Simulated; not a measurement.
**AlO+ (quintet): correlated methods under varied settings**

What do other methods and options give for AlO+ (quintet) at this geometry, and how long do they take?

The runs use an electronic-structure code, Gaussian basis; the settings change from run to run.

23 further runs of the same task are left out: 8 for a known fault of the program, 4 that didn't finish, 11 set aside as unsound or not needed.

### Step 1. What is computed

The geometry is a PBE0/def2-TZVP stationary point (not a proven minimum) of the parent state, kept for this charge and spin.

2 atoms, charge 1, spin multiplicity 5.

Atoms are counted from 1 here; the program's logs count them from 0.

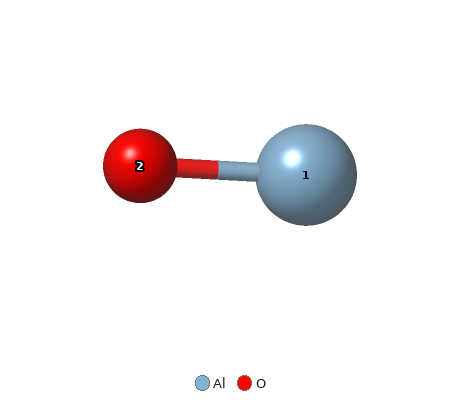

The geometry (aluminium light blue, oxygen red); atoms are numbered from 1 in the order of the file.

Geometry (Å):

```
Al    0.0000    0.0000    0.0000
O     0.0000    0.0000    1.7841
```

### Step 2. MRCISD+Q(relaxed)(8,7)/6-31G

in.yaml reads:

```yaml
crystal:
  periodic: [false, false, false]
  atoms:
    - {symbol: Al, position_ang: [0.000000, 0.000000, 0.000000]}
    - {symbol: O, position_ang: [0.000000, 0.000000, 1.784100]}
basis:
  gaussian: {orbitals: 6-31G}
total_charge: 1
magnetization: {spin_polarized: false, initial_magnetization: 4}
correlation: {method: fic_mrcisd_q_relaxed, electrons: outside_noble_gas, active_space: {window: {electrons: 8, orbitals: 7}}}
accuracy: high
```

Command:

```console
$ dft run in.yaml --threads 1 --pin off --events-out ev --progress --plain --max-ram 2393MiB
```

Standard output:

```text
Functional definition: HF
  name "HF"
  cite "Fock, Z. Phys. 61, 126 (1930) doi:10.1007/BF01340294"
  parent pbe
  exchange = exact_x
  correlation = 0
411 factors; integrals over basis functions are off by at most 3.9e-9 eV
mean field evaluation 1: about -8605.1448 eV, gradient 1.2e1 eV
mean field evaluation 2: about -8605.2966 eV, gradient 1.2e1 eV
mean field evaluation 4: about -8606.1376 eV, gradient 1.3e0 eV
mean field evaluation 8: about -8606.1463 eV, gradient 1.2e-1 eV
mean field evaluation 16: about -8606.1465 eV, gradient 2.1e-8 eV
mean field evaluation 32: about -8606.0568 eV, gradient 1.1e0 eV
mean field evaluation 64: about -8605.0617 eV, gradient 1.8e-4 eV
mean field -8606.14645117 eV, -316.2700486250 hartree, gradient 2.1e-8 eV, S^2 6.000000; 8 other end points of the search recorded, 0 dependent functions left out
reference -8606.14645117 eV, -316.2700486250 hartree; 12, 8 occupied and 10, 14 virtual orbitals, 411 factors
state -8606.54874067 eV, -316.2848324914 hartree
contracted CI cycle   1: correlation 0.00000000 eV, 0.0000000000 hartree, residual 1.08e1 eV
contracted CI cycle   2: correlation -1.30991315 eV, -0.0481384203 hartree, residual 2.19e0 eV
contracted CI cycle   3: correlation -1.36877693 eV, -0.0503016243 hartree, residual 6.33e-1 eV
contracted CI cycle   4: correlation -1.37500054 eV, -0.0505303377 hartree, residual 2.13e-1 eV
contracted CI cycle   5: correlation -1.37594121 eV, -0.0505649068 hartree, residual 1.00e-1 eV
contracted CI cycle   6: correlation -1.37617210 eV, -0.0505733919 hartree, residual 5.97e-2 eV
contracted CI cycle   7: correlation -1.37626691 eV, -0.0505768760 hartree, residual 3.58e-2 eV
contracted CI cycle   8: correlation -1.37629512 eV, -0.0505779128 hartree, residual 1.85e-2 eV
contracted CI cycle   9: correlation -1.37630137 eV, -0.0505781423 hartree, residual 9.02e-3 eV
contracted CI cycle  10: correlation -1.37630294 eV, -0.0505782001 hartree, residual 4.21e-3 eV
contracted CI cycle  11: correlation -1.37630325 eV, -0.0505782117 hartree, residual 1.32e-3 eV
contracted CI cycle  12: correlation -1.37630328 eV, -0.0505782127 hartree, residual 4.08e-4 eV
contracted CI cycle  13: correlation -1.37630328 eV, -0.0505782128 hartree, residual 1.59e-4 eV
contracted CI cycle  14: correlation -1.37630328 eV, -0.0505782128 hartree, residual 6.18e-5 eV
contracted CI cycle  15: correlation -1.37630328 eV, -0.0505782128 hartree, residual 2.55e-5 eV
contracted CI cycle  16: correlation -1.37630328 eV, -0.0505782128 hartree, residual 9.96e-6 eV
contracted CI cycle  17: correlation -1.37630328 eV, -0.0505782128 hartree, residual 3.88e-6 eV
state -8606.54874067 eV, -316.2848324914 hartree; corrected -8607.95229356 eV, -316.3364121086 hartree
Total energy: -8607.95229356 eV, -316.3364121086 hartree
```

It took 4.9 s on 1 thread of Intel Xeon at 2.50GHz, shared host.

From the report: 48 determinants; active occupations 2.00, 1.99, 1.00, 1.00, 1.00, 1.00, 0.01.

### Step 3. MRCISD+Q(relaxed)(8,7)/6-31G

in.yaml reads:

```yaml
crystal:
  periodic: [false, false, false]
  atoms:
    - {symbol: Al, position_ang: [0.000000, 0.000000, 0.000000]}
    - {symbol: O, position_ang: [0.000000, 0.000000, 1.784100]}
basis:
  gaussian: {orbitals: 6-31G}
total_charge: 1
magnetization: {spin_polarized: false, initial_magnetization: 4}
correlation: {method: fic_mrcisd_q_relaxed, electrons: valence, active_space: {window: {electrons: 8, orbitals: 7}}}
```

Same command.

Standard output:

```text
Functional definition: HF
  name "HF"
  cite "Fock, Z. Phys. 61, 126 (1930) doi:10.1007/BF01340294"
  parent pbe
  exchange = exact_x
  correlation = 0
213 factors; integrals over basis functions are off by at most 1.6e-4 eV
mean field evaluation 1: about -8605.1702 eV, gradient 1.2e1 eV
mean field evaluation 2: about -8605.3078 eV, gradient 1.2e1 eV
mean field evaluation 4: about -8606.1399 eV, gradient 1.3e0 eV
mean field evaluation 8: about -8606.1461 eV, gradient 1.2e-1 eV
mean field evaluation 16: about -8605.3810 eV, gradient 6.2e0 eV
mean field evaluation 32: about -8606.0564 eV, gradient 1.1e0 eV
mean field evaluation 64: about -8605.1552 eV, gradient 6.9e-1 eV
mean field -8606.14622849 eV, -316.2700404416 hartree, gradient 1.3e-6 eV, S^2 6.000000; 8 other end points of the search recorded, 0 dependent functions left out
reference -8606.14622849 eV, -316.2700404416 hartree; 12, 8 occupied and 10, 14 virtual orbitals, 213 factors
state -8606.54851746 eV, -316.2848242887 hartree
contracted CI cycle   1: correlation 0.00000000 eV, 0.0000000000 hartree, residual 1.08e1 eV
contracted CI cycle   2: correlation -1.30988951 eV, -0.0481375516 hartree, residual 2.19e0 eV
contracted CI cycle   3: correlation -1.36875261 eV, -0.0503007307 hartree, residual 6.33e-1 eV
contracted CI cycle   4: correlation -1.37497613 eV, -0.0505294407 hartree, residual 2.13e-1 eV
contracted CI cycle   5: correlation -1.37591679 eV, -0.0505640096 hartree, residual 1.00e-1 eV
contracted CI cycle   6: correlation -1.37614769 eV, -0.0505724948 hartree, residual 5.97e-2 eV
contracted CI cycle   7: correlation -1.37624250 eV, -0.0505759790 hartree, residual 3.58e-2 eV
contracted CI cycle   8: correlation -1.37627071 eV, -0.0505770158 hartree, residual 1.85e-2 eV
contracted CI cycle   9: correlation -1.37627696 eV, -0.0505772453 hartree, residual 9.02e-3 eV
contracted CI cycle  10: correlation -1.37627853 eV, -0.0505773031 hartree, residual 4.21e-3 eV
contracted CI cycle  11: correlation -1.37627885 eV, -0.0505773147 hartree, residual 1.32e-3 eV
state -8606.54851746 eV, -316.2848242887 hartree; corrected -8607.95204422 eV, -316.3364029457 hartree
Total energy: -8607.95204422 eV, -316.3364029457 hartree
```

It took 3.4 s on 1 thread of Intel Xeon at 2.50GHz, shared host.

From the report: 48 determinants; active occupations 2.00, 1.99, 1.00, 1.00, 1.00, 1.00, 0.01.

### Step 4. HF/cc-pVDZ

in.yaml reads:

```yaml
crystal:
  periodic: [false, false, false]
  atoms:
    - {symbol: Al, position_ang: [0.000000, 0.000000, 0.000000]}
    - {symbol: O, position_ang: [0.000000, 0.000000, 1.784100]}
basis:
  gaussian: {orbitals: cc-pVDZ, fitting: {mean_field: def2-universal-jkfit}}
total_charge: 1
magnetization: {spin_polarized: false, initial_magnetization: 4}
hamiltonian: {xc: hf}
accuracy: high
output: {forces: true, orbitals: {seedname: orbitals}}
```

Launched as before.

Standard output:

```text
Functional definition: HF
  name "HF"
  cite "Fock, Z. Phys. 61, 126 (1930) doi:10.1007/BF01340294"
  parent pbe
  exchange = exact_x
  correlation = 0
205 factors; integrals over basis functions are off by at most 9.1e-2 eV
mean field evaluation 1: about -8606.3137 eV, gradient 1.3e1 eV
mean field evaluation 2: about -8607.1661 eV, gradient 3.3e0 eV
mean field evaluation 4: about -8607.2507 eV, gradient 1.2e-1 eV
mean field evaluation 8: about -8606.5962 eV, gradient 4.4e0 eV
mean field evaluation 16: about -8607.2496 eV, gradient 3.4e-1 eV
mean field evaluation 32: about -8607.2418 eV, gradient 2.9e-1 eV
mean field -8607.25084925 eV, -316.3106345059 hartree, gradient 1.3e-8 eV, S^2 6.000000; 0 other end points of the search recorded, 0 dependent functions left out
the calculation of the forces begins
reference -8607.25084925 eV, -316.3106345059 hartree; 12, 8 occupied and 20, 24 virtual orbitals, 205 factors
Total energy: -8607.25084925 eV, -316.3106345059 hartree
Atom 0 at     0.000000     0.000000     0.000000 Å, force    -0.000000    -0.000000    -5.935004 eV/Å
Atom 1 at     0.000000     0.000000     1.784100 Å, force     0.000000     0.000000     5.935004 eV/Å
Dipole moment:     0.000000    -0.000000    -0.117459 e Å
```

It took 0.49 s on 1 thread of Intel Xeon at 2.50GHz, shared host.

### Step 5. CASCI(4,8)/6-31G*

in.yaml reads:

```yaml
crystal:
  periodic: [false, false, false]
  atoms:
    - {symbol: Al, position_ang: [0.000000, 0.000000, 0.000000]}
    - {symbol: O, position_ang: [0.000000, 0.000000, 1.784100]}
basis:
  gaussian: {orbitals: "6-31G*"}
total_charge: 1
magnetization: {spin_polarized: false, initial_magnetization: 4}
correlation: {active_space: {window: {electrons: 4, orbitals: 8}, fixed_orbitals: true, states: [{multiplicity: 5, weights: [0.5, 1, 1, 0.5]}], root: 2}}
```

Same command.

Standard output:

```text
Functional definition: HF
  name "HF"
  cite "Fock, Z. Phys. 61, 126 (1930) doi:10.1007/BF01340294"
  parent pbe
  exchange = exact_x
  correlation = 0
511 factors; integrals over basis functions are off by at most 1.2e-7 eV
mean field evaluation 1: about -8605.8342 eV, gradient 1.4e1 eV
mean field evaluation 2: about -8605.8725 eV, gradient 1.4e1 eV
mean field evaluation 4: about -8606.7968 eV, gradient 1.4e0 eV
mean field evaluation 8: about -8606.8076 eV, gradient 1.4e-1 eV
mean field evaluation 16: about -8606.8045 eV, gradient 9.8e-1 eV
mean field evaluation 32: about -8606.8049 eV, gradient 4.9e-1 eV
mean field -8606.80768215 eV, -316.2943484151 hartree, gradient 3.1e-6 eV, S^2 6.000000; 6 other end points of the search recorded, 0 dependent functions left out
reference -8606.80768215 eV, -316.2943484151 hartree; 12, 8 occupied and 22, 26 virtual orbitals, 511 factors
state -8606.81903118 eV, -316.2947654845 hartree
state -8606.03858403 eV, -316.2660845807 hartree
state -8603.16687616 eV, -316.1605512630 hartree
state -8600.33228369 eV, -316.0563819109 hartree
Total energy: -8603.16687616 eV, -316.1605512630 hartree
```

It took 0.97 s on 1 thread of Intel Xeon at 2.50GHz, shared host.

From the report: 20 determinants; active occupations (of the averaged states) 1.00, 1.00, 0.83, 0.50, 0.33, 0.33, 0.00, 0.00.

### Step 6. MP2 on UHF/6-31G

in.yaml reads:

```yaml
crystal:
  periodic: [false, false, false]
  atoms:
    - {symbol: Al, position_ang: [0.000000, 0.000000, 0.000000]}
    - {symbol: O, position_ang: [0.000000, 0.000000, 1.784100]}
basis:
  gaussian: {orbitals: 6-31G}
total_charge: 1
magnetization: {spin_polarized: true, initial_magnetization: 4}
correlation: {method: mp2, electrons: outside_noble_gas}
output: {forces: true}
```

The command is unchanged.

Standard output:

```text
Functional definition: HF
  name "HF"
  cite "Fock, Z. Phys. 61, 126 (1930) doi:10.1007/BF01340294"
  parent pbe
  exchange = exact_x
  correlation = 0
213 factors; integrals over basis functions are off by at most 1.6e-4 eV
mean field evaluation 1: about -8605.1880 eV, gradient 1.1e1 eV
mean field evaluation 2: about -8605.3945 eV, gradient 1.0e1 eV
mean field evaluation 4: about -8606.1943 eV, gradient 1.3e0 eV
mean field evaluation 8: about -8606.2359 eV, gradient 1.4e-2 eV
mean field evaluation 16: about -8605.9699 eV, gradient 3.6e0 eV
mean field evaluation 32: about -8605.1239 eV, gradient 7.5e-2 eV
mean field evaluation 64: about -8606.1312 eV, gradient 2.6e0 eV
mean field evaluation 96: about -8606.3088 eV, gradient 1.8e-1 eV
mean field evaluation 128: about -8605.1130 eV, gradient 9.0e-1 eV
mean field -8606.23602629 eV, -316.2733404499 hartree, gradient 2.6e-6 eV, S^2 6.006139; 14 other end points of the search recorded, 0 dependent functions left out
6 core orbitals not correlated: weight in the atoms' cores, before any rotation towards them, 1.000 or more for the frozen orbitals, at most 0.000 for the correlated occupied ones
reference -8606.23602629 eV, -316.2733404499 hartree; 6, 2 occupied and 10, 14 virtual orbitals, 213 factors
second order -1.43002678 eV of doubles, -0.00000000 eV of singles
the calculation of the forces begins
Total energy: -8607.66605307 eV, -316.3258929648 hartree
Atom 0 at     0.000000     0.000000     0.000000 Å, force    -0.000000     0.000000    -7.036282 eV/Å
Atom 1 at     0.000000     0.000000     1.784100 Å, force     0.000000    -0.000000     7.036282 eV/Å
Dipole moment:    -0.000000     0.000000    -0.165404 e Å
```

Wall time 0.95 s (1 thread of Intel Xeon at 2.50GHz, shared host).

From the report: ⟨S²⟩ of the determinant 6.006 (pure quintet: 6.00).

(Part 1 of 2 ends here.)
